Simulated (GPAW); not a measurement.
BeTe (F-43m): refractive index against wavelength

The refractive index of BeTe (F-43m) below the direct gap (3.61 eV on the mesh) is read from one computed spectrum, n = √(Re ε).

Cell: a, b, c = 3.917, 3.917, 3.917 Å (primitive vectors), 2 atoms.

Method: GPAW 26.7.0, RPBE, RPA, k-mesh 16×16×16, local fields up to 50 eV, Lorentzian half width 0.1 eV.

Launch of the response step: `OMP_NUM_THREADS=1 python df.py`. The run took 57 s, its band step included, on 1 thread of Arm Neoverse V2 (shared host).

```tsv
wavelength (nm)	photon energy E (eV)	n
1550	0.800	2.6554
1310	0.946	2.6653
1064	1.165	2.6837
850	1.459	2.7156
700	1.771	2.7603
633	1.959	2.7933
532	2.331	?
```

In the single-oscillator model n² − 1 = E₀E_d/(E₀² − E²), so 1/(n² − 1) = E₀/E_d − E²/(E₀E_d) is linear in E².

Working, on the rows shown:

| x = E² (eV²) | y = 1/(n² − 1) |
| --- | --- |
| 0.639837 | 0.165258 |
| 0.895757 | 0.163832 |
| 1.35784 | 0.161232 |
| 2.12762 | 0.156875 |
| 3.13716 | 0.151074 |
| 3.83641 | 0.147004 |

Means: x̄ = 1.9991, ȳ = 0.15755. Σ(x − x̄)(y − ȳ) = -0.0466, Σ(x − x̄)² = 8.164. Slope = -0.0466 / 8.164 = -0.005708; intercept = ȳ − slope · x̄ = 0.16896. Turned back into n, the line misses the rows shown by at most 0.00047.

Q: Fill in the last column of the withheld row.

A: At x = 5.4314 the line gives y = 0.13795, that is 2.8721. The run gave 2.8762, so the extrapolation is off by 0.0041, 1.9 % of the range in the table.

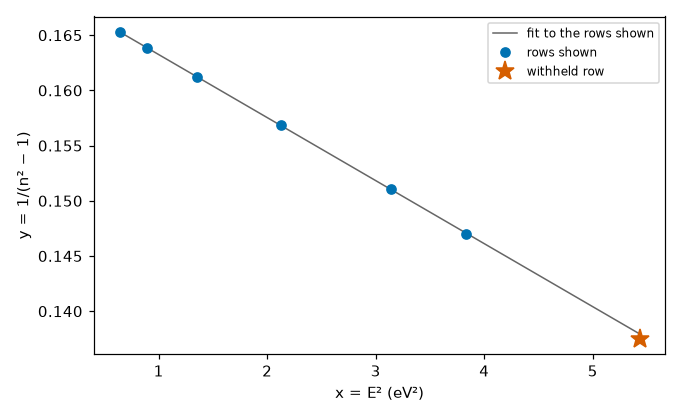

Refitted with all rows, the slope is -0.005781 and the intercept 0.16907. These give E₀ = √(intercept/−slope) = 5.41 eV and E_d = E₀/intercept = 32.0 eV; E₀ is 1.5 times the direct gap. The electronic limit at long wavelengths, without lattice vibrations, is n = √(1 + 1/intercept) = 2.630. The cell comes from an older database entry, whose edges can be off by a per cent or so. Excitons are left out; RPBE gaps are as a rule too small. The values come from a sum over the points of one k-mesh and carry its error, which grows as the direct gap shrinks. Spin-orbit coupling is left out.

[Logs are printed without paths, hosts, clocks, repeated set-up lines and the standing remarks that a program may print on its own settings, such as how far it seeks lower states.]
